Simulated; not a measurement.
# Cubic perovskite-type KMgH3, displaced supercell (135 atoms) under strain

Aim: relax cubic perovskite-type KMgH3, displaced supercell (135 atoms), then change its volume and shape to read moduli from the stress.

Main program and level: unnamed code; Kohn-Sham DFT, RPBE, PAW (set soft_2), plane waves.

## (1) Set-up

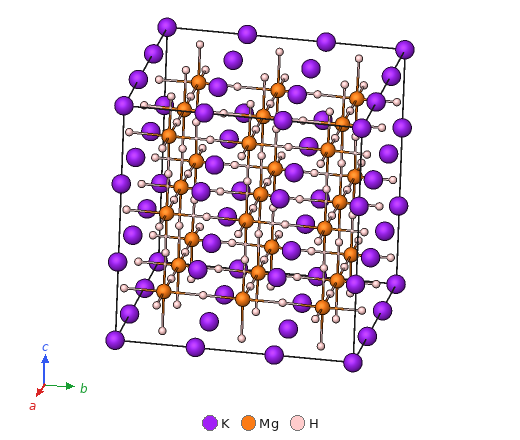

The cell as given, slightly off an axis (potassium purple, magnesium orange, hydrogen pink). Some periodic images of atoms are drawn too.

The cell holds 135 atoms: 27 K, 27 Mg and 81 H. Its edges and angles: a = 12.075 Å, b = 12.075 Å, c = 12.437 Å, α = 90.0°, β = 90.0°, γ = 90.0°. It derives from KMgH3 (cubic perovskite-type), repeated 3×3×3. Cubic perovskite-type KMgH3 (cell 4.025, 4.025, 4.025, 90, 90, 90), 3 x 3 x 3 conventional cells, uniaxial (z) strain +3 %; every coordinate displaced by a Gaussian of 0.02 Å.

Limits known from the start: Only the Γ point is sampled.

## (2) Single point at the start

The forces at the start show how far the geometry lies from a minimum of this functional.

File input.yaml:

```yaml
crystal:
  lattice:
    - [12.075, 0.0, 0.0]
    - [0.0, 12.075, 0.0]
    - [0.0, 0.0, 12.43725]
  atoms:
    - { symbol: K, position: [0.9997, 0.99854, 0.99926] }
    - { symbol: Mg, position: [0.16485, 0.16389, 0.16572] }
    - { symbol: H, position: [0.168, 0.16742, 0.99816] }
    - { symbol: H, position: [0.9988, 0.16692, 0.16387] }
    - { symbol: H, position: [0.16476, 0.99992, 0.16785] }
    - { symbol: K, position: [0.00051, 0.99701, 0.33317] }
    - { symbol: Mg, position: [0.16608, 0.17021, 0.49988] }
    - { symbol: H, position: [0.16747, 0.16863, 0.33573] }
    - { symbol: H, position: [0.99807, 0.16574, 0.49902] }
    - { symbol: H, position: [0.16857, 0.99796, 0.50011] }
    - { symbol: K, position: [0.9979, 0.99926, 0.66561] }
    - { symbol: Mg, position: [0.16627, 0.16736, 0.83535] }
    - { symbol: H, position: [0.16881, 0.16435, 0.66705] }
    - { symbol: H, position: [0.00204, 0.1669, 0.8348] }
    - { symbol: H, position: [0.16457, 0.00109, 0.8313] }
    - { symbol: K, position: [0.00102, 0.33631, 0.00137] }
    - { symbol: Mg, position: [0.16722, 0.50016, 0.16596] }
    - { symbol: H, position: [0.16762, 0.50218, 0.99869] }
    - { symbol: H, position: [0.00335, 0.50043, 0.16536] }
    - { symbol: H, position: [0.16412, 0.33271, 0.16677] }
    - { symbol: K, position: [0.99948, 0.33373, 0.33243] }
    - { symbol: Mg, position: [0.17264, 0.50297, 0.50215] }
    - { symbol: H, position: [0.16896, 0.50052, 0.33446] }
    - { symbol: H, position: [0.99887, 0.49816, 0.49977] }
    - { symbol: H, position: [0.16794, 0.33226, 0.50022] }
    - { symbol: K, position: [0.00205, 0.33534, 0.66582] }
    - { symbol: Mg, position: [0.16596, 0.50147, 0.83396] }
    - { symbol: H, position: [0.16506, 0.50005, 0.66908] }
    - { symbol: H, position: [3.0e-05, 0.49996, 0.83257] }
    - { symbol: H, position: [0.16484, 0.33061, 0.83314] }
    - { symbol: K, position: [0.99695, 0.66696, 0.99927] }
    - { symbol: Mg, position: [0.16753, 0.83395, 0.16516] }
    [... 97 atom lines left out ...]
    - { symbol: H, position: [0.83358, 0.6646, 0.50103] }
    - { symbol: K, position: [0.66666, 0.66596, 0.66637] }
    - { symbol: Mg, position: [0.83223, 0.83226, 0.83395] }
    - { symbol: H, position: [0.83142, 0.83244, 0.66597] }
    - { symbol: H, position: [0.66849, 0.83298, 0.83011] }
    - { symbol: H, position: [0.83815, 0.66738, 0.83319] }
kpoints:
  mp_grid: { grid: [1, 1, 1] }
hamiltonian:
  xc: rpbe
scf:
  occupations: { method: fixed }
output:
  forces: true
```

The run is started by

```console
$ dft run input.yaml --threads 4 --pin off --max-ram 8192MiB --backend cpu --events-out ev --progress --plain --runs-dir out
```

Numbers of over 12 decimals in the logs are rounded to 6 here.

The program printed:

```text
[...]
Pseudopotentials: kind: paw
Pseudopotential: K, paw, valence charge 9, recommended cutoff 420 eV (normal), K.paw
Pseudopotential: Mg, paw, valence charge 10, recommended cutoff 420 eV (normal), Mg.paw
Pseudopotential: H, paw, valence charge 1, recommended cutoff 420 eV (normal), H.paw
[... 5 lines on functional and potentials left out ...]
Crystal: 135 atoms, lattice volume = 1813.421 Å³
Basis set: ecut = 420 eV, 35441 PW (Γ), exchange–correlation on 162×162×180 points (8 copies of the dense FFT grid, shifted against one another)
Bands: 432, of which v1, the nominal top of the filled ones, is band 297 counted from 1 (296 counted from 0)
Symmetry: 1 space group operations
Space group: P1 (ITA 1), of the structure as read, at distance tolerance 1.2e-4 Å
k-points: 1
[... 9 lines on functional and potentials left out ...]
Initial density: superposition of atomic densities (neutral atoms: chi_scale 0, normalization atom), corrected by the library's trained network
Initial wavefunctions: pseudopotential atomic-orbital guess
[...]
SCF iter   1: F=—  HF=-94978.894296 eV  |F-HF|=—  |Δ(HF+E_count)|=         —  Δρ=4.50e-3  dr2=2.77e-1  ethr=1.77e-3  ⟨swp⟩=5.0  Hψ=1285  notcnv=0  defer=127
preconditioner: auto → Resta (q_TF=auto, 2.265 Å⁻¹)  ε∞=2.1  [insulator: Δε(μ)=3.770 eV  Ē_g=14.930 eV  n_scr=364 (ndim 8)  ℏωp=15.7 eV  f_vac=0.000  ε∞_Penn≈2.1]
SCF iter   2: F=—  HF=-94978.822072 eV  |F-HF|=—  |Δ(HF+E_count)|=   7.22e-2  Δρ=1.89e-3  dr2=5.58e-2  ethr=4.66e-5  ⟨swp⟩=2.0  Hψ=712  notcnv=0  defer=133
SCF iter   3: F=—  HF=-94978.815631 eV  |F-HF|=—  |Δ(HF+E_count)|=   6.44e-3  Δρ=3.01e-4  dr2=1.02e-3  ethr=9.39e-6  ⟨swp⟩=2.0  Hψ=388  notcnv=0  defer=89
automatic band count: iteration 3 solves 388 bands in place of 432: the levels show a gap, and the empty bands left out lie too high to hold charge; the band table lists the bands solved (type scf.n_extra_bands for more)
SCF iter   4: F=—  HF=-94978.816369 eV  |F-HF|=—  |Δ(HF+E_count)|=   7.38e-4  Δρ=1.05e-4  dr2=1.04e-4  ethr=1.72e-7  ⟨swp⟩=2.0  Hψ=602  notcnv=0  defer=83
SCF iter   5: F=—  HF=-94978.816687 eV  |F-HF|=—  |Δ(HF+E_count)|=   3.19e-4  Δρ=1.74e-5  dr2=2.90e-6  ethr=1.75e-8  ⟨swp⟩=2.0  Hψ=575  notcnv=0  defer=83
SCF iter   6: F=—  HF=-94978.818415 eV  |F-HF|=—  |Δ(HF+E_count)|=   1.73e-3  Δρ=1.12e-5  dr2=1.53e-6  ethr=4.89e-10  ⟨swp⟩=3.0  Hψ=870  notcnv=0  defer=89
SCF iter   7: F=—  HF=-94978.818417 eV  |F-HF|=—  |Δ(HF+E_count)|=   1.79e-6  Δρ=4.07e-6  dr2=1.72e-7  ethr=2.58e-10  ⟨swp⟩=2.0  Hψ=601  notcnv=0  defer=89
SCF iter   8: F=-94978.818417 eV  HF=-94978.818417 eV  |F-HF|=4.50e-9  |Δ(HF+E_count)|=   4.15e-8  Δρ=7.21e-7  dr2=7.26e-9  ethr=1.68e-11  ⟨swp⟩=4.0  Hψ=1060  notcnv=0
SCF 1 converged in 8 iterations: F = -94978.818417 eV  dr2 = 7.26e-9
[...]
SCF converged after 8 iterations
Free energy (F): -94978.818417 eV
Harris-Foulkes:  -94978.818417 eV  (|F-HF|=4.50e-9)
Internal energy: -94978.818417 eV  (E = F + TS)
E sigma→0 (E₀):  -94978.818417 eV
Fermi energy:    2.825468 eV
--- Per-component energies (eV) ---
[...]
Σ components = -94978.818417   (vs F -94978.818417, Δ=0.00e0)
--- Forces (eV/Å), atoms counted from 1 ---
  atom   1  K      0.00757955     0.06493508    -0.02734115
  atom   2  Mg     0.08701998     0.17174101     0.06302502
  atom   3  H     -0.00309699    -0.03458517     0.10022926
  atom   4  H      0.05539618    -0.02927433     0.06423814
[...]
atom 135  H     -0.08409318    -0.01526803     0.00704893
  max |Σ_I F_I| component: 9.09e-5 eV/Å
```

The job ended after 5.5 s (4 threads of AMD EPYC 9R45, shared host; peak memory 2.2 GiB; 20 s of CPU time).

The column dr2 measures how far the density is from self-consistency, as an energy; F and HF (Harris–Foulkes) agree once it is small.

The r.m.s. force at the start is 0.081 eV/Å.

## (3) Cell and atoms relaxed

The cell is relaxed with the atoms, since the starting lattice needn't suit this functional.

File input.yaml:

```yaml
crystal:
  lattice:
    - [12.075, 0.0, 0.0]
    - [0.0, 12.075, 0.0]
    - [0.0, 0.0, 12.43725]
  atoms:
    [... the 135 atom lines of step 2 ...]
kpoints:
  mp_grid: { grid: [1, 1, 1] }
hamiltonian:
  xc: rpbe
scf:
  occupations: { method: fixed }
output:
  forces: true
relax:
  f_tol: 0.05
  max_steps: 150
  cell: {}
```

The program printed:

```text
[...]
Crystal: 135 atoms, lattice volume = 1813.421 Å³
Basis set: ecut = 420 eV, 35441 PW (Γ), exchange–correlation on 162×162×180 points (8 copies of the dense FFT grid, shifted against one another)
Bands: 432, of which v1, the nominal top of the filled ones, is band 297 counted from 1 (296 counted from 0)
Symmetry: 1 space group operations
[...]
k-points: 1
[...]
SCF iter   1: F=—  HF=-94978.894296 eV  |F-HF|=—  |Δ(HF+E_count)|=         —  Δρ=4.50e-3  dr2=2.77e-1  ethr=1.77e-3  ⟨swp⟩=5.0  Hψ=1285  notcnv=0  defer=127
[...]
SCF iter   8: F=-94978.818417 eV  HF=-94978.818417 eV  |F-HF|=4.54e-9  |Δ(HF+E_count)|=   4.13e-8  Δρ=7.19e-7  dr2=7.19e-9  ethr=1.68e-11  ⟨swp⟩=4.0  Hψ=1060  notcnv=0
SCF 1 converged in 8 iterations: F = -94978.818417 eV  dr2 = 7.19e-9
[...]
relax step   1: F+E_penalty+E_count = -94978.81841698 eV  Δ(F+E_penalty+E_count) = +0.000e0 eV  max|allowed force component| = 4.355e-1 eV/Å  Δτ_max = 0.0000 Å  P = +0.755 GPa  Ω = 1813.421 Å³  (8 SCF iters, dr2 threshold 1.00e-7 eV, accepted)
[...]
relax step   2: F+E_penalty+E_count = -94978.88926130 eV  Δ(F+E_penalty+E_count) = -7.084e-2 eV  max|allowed force component| = 4.019e-1 eV/Å  Δτ_max = 0.1930 Å  P = -0.187 GPa  Ω = 1863.524 Å³  energy of the carried Pulay correction = -2.661e-2 eV  (6 SCF iters, dr2 threshold 1.19e-5 eV, accepted)
[...]
relax step   3: F+E_penalty+E_count = -94979.28632961 eV  Δ(F+E_penalty+E_count) = -3.971e-1 eV  max|allowed force component| = 1.083e-2 eV/Å  Δτ_max = 0.1124 Å  P = +0.016 GPa  Ω = 1850.678 Å³  energy of the carried Pulay correction = -1.986e-2 eV  (5 SCF iters, dr2 threshold 1.01e-5 eV, accepted)
[...]
relax step   4: F+E_penalty+E_count = -94979.30830146 eV  Δ(F+E_penalty+E_count) = -2.197e-2 eV  max|allowed force component| = 1.087e-2 eV/Å  Δτ_max = 0.0000 Å  P = +0.022 GPa  Ω = 1850.678 Å³  stress off target by 3.08e-2 GPa  SCF on the basis re-selected at this cell (its energy is not comparable with the rows above)  (6 SCF iters)
basis re-selected at this cell: Δ(F+E_penalty+E_count) = -2.197e-2 eV, ΔP = +0.007 GPa vs the last step (what re-selecting the basis moved, of the pressure what is left beyond the Pulay correction that the steps carried, after the strain that the cell walked since its last selection, [...]
SCF converged after 6 iterations
Free energy (F): -94979.308301 eV
[...]
Internal energy: -94979.308301 eV  (E = F + TS)
E sigma→0 (E₀):  -94979.308301 eV
Fermi energy:    2.652737 eV
[...]
--- Forces (eV/Å), atoms counted from 1 ---
  atom   1  K      0.00136441     0.00010903     0.00025345
  atom   2  Mg    -0.00186065    -0.00753323    -0.00280210
  atom   3  H     -0.00229340     0.00267762    -0.00293266
  atom   4  H     -0.00201285     0.00167394    -0.00518762
  atom   5  H      0.00210822    -0.00538947    -0.00343578
  atom   6  K      0.00093070    -0.00148542     0.00440637
  atom   7  Mg    -0.00432682    -0.00557398     0.00210107
  atom   8  H      0.00385817     0.00388118     0.00309297
  atom   9  H      0.00681194     0.00001421    -0.00416394
  atom  10  H      0.00370611     0.00647021     0.00012862
  atom  11  K     -0.00481048    -0.00220002    -0.00229831
  atom  12  Mg     0.00985142    -0.00417053     0.00106904
  atom  13  H      0.00138177    -0.00136834    -0.00009157
  atom  14  H      0.00212077     0.00240196    -0.00066007
[...]
atom 134  H     -0.00430581     0.00125415    -0.00562347
  atom 135  H      0.00022141     0.00114528    -0.00229485
  max |Σ_I F_I| component: 3.24e-5 eV/Å
--- Stress (GPa, compression-positive) ---
        0.027889       0.000496       0.000782
        0.000496       0.030726      -0.000177
        0.000782      -0.000177       0.008862
  P = ⅓ Tr σ = 0.0225 GPa (0.225 kbar)
--- Relaxed structure (3 steps of the walk, 3 accepted, 1 SCFs on fresh bases) ---
  F+E_penalty+E_count = -94979.30830146 eV   max|allowed force component| = 1.087e-2 eV/Å   (the final SCF, on the basis selected at the relaxed cell)
  cell:  # Å, volume = 1850.6777 Å³
    - [12.275863, -8.528741792960527e-5, -0.000138328]
    - [-8.528741792960527e-5, 12.274989, 2.9134448543311037e-5]
    - [-0.000142478, 3.000848199961037e-5, 12.281677]
  atoms:
    - { symbol: K, position: [1.000032, 1.000359, 1.000022] }
    - { symbol: Mg, position: [0.166823, 0.167072, 0.166687] }
    - { symbol: H, position: [0.166936, 0.166838, 0.999983] }
    - { symbol: H, position: [1.000141, 0.166958, 0.166834] }
[...]
- { symbol: H, position: [0.833599, 0.666970, 0.833484] }
```

Elapsed: 20 s, on 4 threads; peak memory 2.3 GiB; 73 s of CPU time.

The relaxation converged after 3 steps, with a largest force component of 0.011 eV/Å.

## (4) Single point at the relaxed geometry

One more single point at the end of the walk gives the fuller output and checks the residual forces.

File input.yaml:

```yaml
crystal:
  lattice:
    - [12.27586, -9.0e-05, -0.00014]
    - [-9.0e-05, 12.27499, 3.0e-05]
    - [-0.00014, 3.0e-05, 12.28168]
  atoms:
    - { symbol: K, position: [3.0e-05, 0.00036, 2.0e-05] }
    - { symbol: Mg, position: [0.16682, 0.16707, 0.16669] }
    - { symbol: H, position: [0.16694, 0.16684, 0.99998] }
    - { symbol: H, position: [0.00014, 0.16696, 0.16683] }
    - { symbol: H, position: [0.16669, 0.00045, 0.16679] }
    - { symbol: K, position: [6.0e-05, 0.00033, 0.33304] }
    [... 123 atom lines left out ...]
    - { symbol: H, position: [0.83374, 0.66693, 0.49975] }
    - { symbol: K, position: [0.66684, 0.66696, 0.66662] }
    - { symbol: Mg, position: [0.83343, 0.83365, 0.83347] }
    - { symbol: H, position: [0.83353, 0.83355, 0.66659] }
    - { symbol: H, position: [0.66685, 0.83349, 0.83352] }
    - { symbol: H, position: [0.8336, 0.66697, 0.83348] }
kpoints:
  mp_grid: { grid: [1, 1, 1] }
hamiltonian:
  xc: rpbe
scf:
  occupations: { method: fixed }
output:
  forces: true
  stress: true
  populations: true
  dos:
    method: { smearing: { sigma: 0.15 } }
    de: 0.1
    projected: { site_lists: { H: [H], K: [K], Mg: [Mg] } }
  eigenvalues: true
  write_density: true
  write_potential: true
  volumetric_format: npy
  elf: true
```

The program printed:

```text
[...]
Crystal: 135 atoms, lattice volume = 1850.678 Å³
Basis set: ecut = 420 eV, 36155 PW (Γ), exchange–correlation on 180×180×180 points (8 copies of the dense FFT grid, shifted against one another)
Bands: 432, of which v1, the nominal top of the filled ones, is band 297 counted from 1 (296 counted from 0)
Symmetry: 1 space group operations
[...]
k-points: 1
[...]
SCF iter   1: F=—  HF=-94979.378865 eV  |F-HF|=—  |Δ(HF+E_count)|=         —  Δρ=4.35e-3  dr2=2.72e-1  ethr=1.77e-3  ⟨swp⟩=5.0  Hψ=1548  notcnv=0  defer=127
[...]
SCF iter   7: F=-94979.308302 eV  HF=-94979.308302 eV  |F-HF|=7.41e-9  |Δ(HF+E_count)|=   9.35e-8  Δρ=8.03e-7  dr2=6.88e-9  ethr=1.68e-11  ⟨swp⟩=29.0  Hψ=5061  notcnv=0
SCF 1 converged in 7 iterations: F = -94979.308302 eV  dr2 = 6.88e-9
[...]
SCF converged after 7 iterations
Free energy (F): -94979.308302 eV
[...]
Internal energy: -94979.308302 eV  (E = F + TS)
E sigma→0 (E₀):  -94979.308302 eV
Fermi energy:    2.652731 eV
[...]
--- Forces (eV/Å), atoms counted from 1 ---
  atom   1  K      0.00144254     0.00018204     0.00027402
  atom   2  Mg    -0.00170289    -0.00733422    -0.00304014
  atom   3  H     -0.00236827     0.00263468    -0.00285204
  atom   4  H     -0.00194748     0.00165013    -0.00504903
  atom   5  H      0.00204744    -0.00550036    -0.00335209
  atom   6  K      0.00090231    -0.00158545     0.00444855
  atom   7  Mg    -0.00435992    -0.00523268     0.00191794
  atom   8  H      0.00384094     0.00384999     0.00289974
  atom   9  H      0.00671946    -0.00001614    -0.00418384
  atom  10  H      0.00377012     0.00641207     0.00020093
  atom  11  K     -0.00479529    -0.00241221    -0.00231829
  atom  12  Mg     0.00965296    -0.00398824     0.00128866
  atom  13  H      0.00139421    -0.00130202    -0.00002700
  atom  14  H      0.00204971     0.00233662    -0.00065904
[...]
atom 134  H     -0.00414294     0.00129403    -0.00562777
  atom 135  H      0.00018341     0.00121867    -0.00212845
  max |Σ_I F_I| component: 2.91e-5 eV/Å
--- Stress (GPa, compression-positive) ---
        0.027913       0.000524       0.000779
        0.000524       0.030735      -0.000179
        0.000779      -0.000179       0.008869
  P = ⅓ Tr σ = 0.0225 GPa (0.225 kbar)
--- Band table (eV) ---
[...]
--- Löwdin populations: 135 sites ---
  site symbol       q [e]
     0      K      8.3289
     1     Mg      8.5691
     2      H      1.6593
[...]
134      H      1.6595
  spilling = 0.005622 (of n_electrons = 594.000000)
```

The job ended after 11 s (4 threads; peak memory 2.5 GiB; 41 s of CPU time).

Numbers from this run:

| Item | Value |
| --- | --- |
| free energy | -94979.3083 eV |
| free energy per atom | -703.5504 eV/atom |
| SCF cycles | 7 |
| pressure | 0.02251 GPa |
| r.m.s. force component | 0.00356 eV/Å |
| longest force | 0.01603 eV/Å |
| Fermi energy | 2.653 eV |
| gap (highest filled to lowest empty level) | 3.736 eV |
| spilling of the projection | 0.005622 |

Löwdin charges by element (they lack the spilled electrons, 0.025 e an atom on average):

```
element  coordination  atoms  mean charge (e)  spread   least    most
      H           all     81           -0.659  1.0e-4  -0.660  -0.659
      K           all     27            0.671  1.0e-4   0.671   0.671
     Mg           all     27             1.43  1.0e-4    1.43    1.43
```

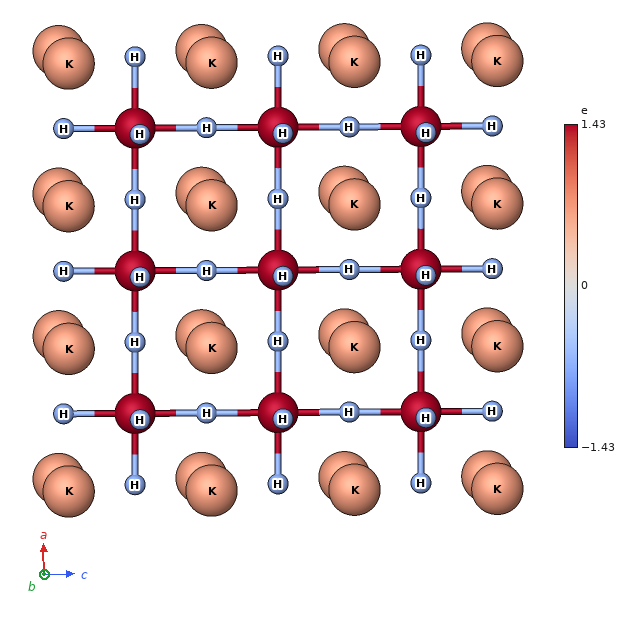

Atoms coloured by Löwdin charge. Drawn is a slice 4 Å thick, seen along the normal of the ac plane.

Density of states as counts of states in windows of 1 eV (from the Fermi level), total and the larger projections:

```
from (eV)  to (eV)  total   H s  Mg s  K s
      -10       -6    0.0   0.0   0.0  0.0
       -6       -5    1.3   0.6   0.3  0.4
       -5       -4   11.7   6.0   3.1  2.3
       -4       -3   26.2  15.9   6.9  2.6
       -3       -2   14.8  10.6   3.0  0.9
       -2       -1   88.1  81.3   1.5  2.3
       -1        0   13.9  13.2   0.2  0.2
        0        1    5.9   5.8   0.0  0.0
        1        3    0.0   0.0   0.0  0.0
        3        4   15.9   1.3  10.0  3.2
        4        5   17.1   1.2   2.0  7.7
```

With fixed occupations the program's Fermi level is the highest filled level; weight inside the gap is the broadening of levels at its edges.

Between -26 and -10 eV lie 162 more states.

The stored curve holds about 324 of the 594 electrons; the rest, give or take the few that broadening carries across the Fermi level, lie in deeper levels below its range.

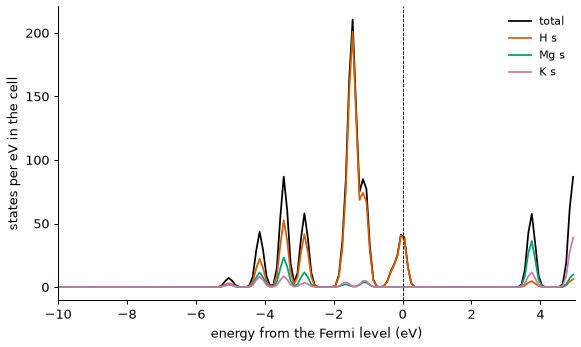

Total and projected density of states, with the broadening of the input.

The levels nearest the highest filled one (over half full), pooled over k-points and spins:

```
level less the highest filled one (eV)  occupation
                               -0.0021           2
                               -0.0018           2
                               -0.0014           2
                                -0.001           2
                               -7.0e-4           2
                                     0           2
                                  3.74           0
                                  3.74           0
                                  3.74           0
                                  3.74           0
                                  3.74           0
                                  3.74           0
```

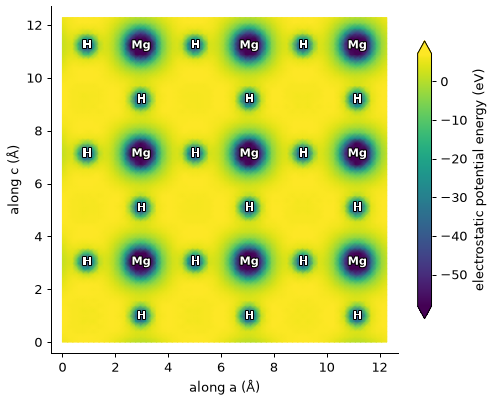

Electrostatic potential energy in the ac plane at fractional y = 0.167, with atoms of Mg and H within 0.2 Å of it. With pseudopotentials it is smooth inside the atoms' cores, unlike the true potential. The map starts off the cell's origin, so that atoms lie inside it.

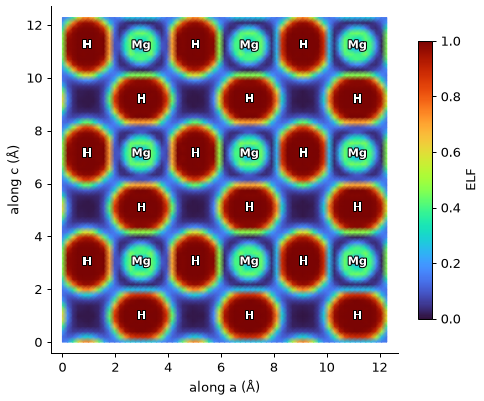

ELF in the ac plane at fractional y = 0.167, with atoms of Mg and H within 0.2 Å of it. It is the smooth field of the valence electrons, not physical close to the nuclei. The map starts off the cell's origin, so that atoms lie inside it.

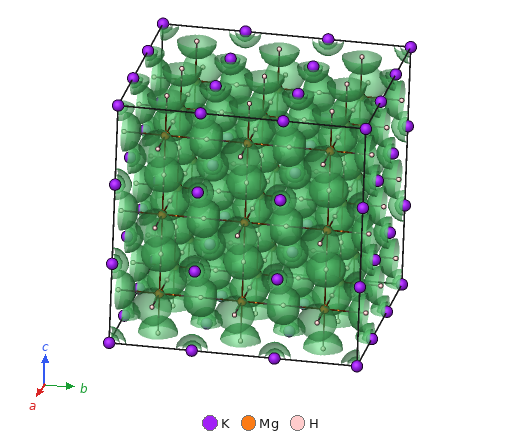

Surface of ELF = 0.85.

Between filled and empty levels lie 3.74 eV at Γ alone; the mesh holds the band edges only if they fold onto it, so the gap at this level can be narrower or closed, while semilocal functionals tend to narrow gaps against experiment. Mean Löwdin charges: H -0.66, K +0.67, Mg +1.43 e (they miss 0.56 % of the electrons, so they add up to more than the cell's charge). The largest share in the top eV of filled states is H s (98 % of the projected weight), and in the lowest eV of empty states Mg s (68 % of the projected weight).

(Continued in part 2 of 3.)

[Logs are printed without paths, hosts, clocks, repeated set-up lines and the standing remarks that a program may print on its own settings, such as how far it seeks lower states.]

[Hosts, paths, dates, database ids (printed as entryN), source tags and the programs' standing remarks are cut or masked in the printed files.]
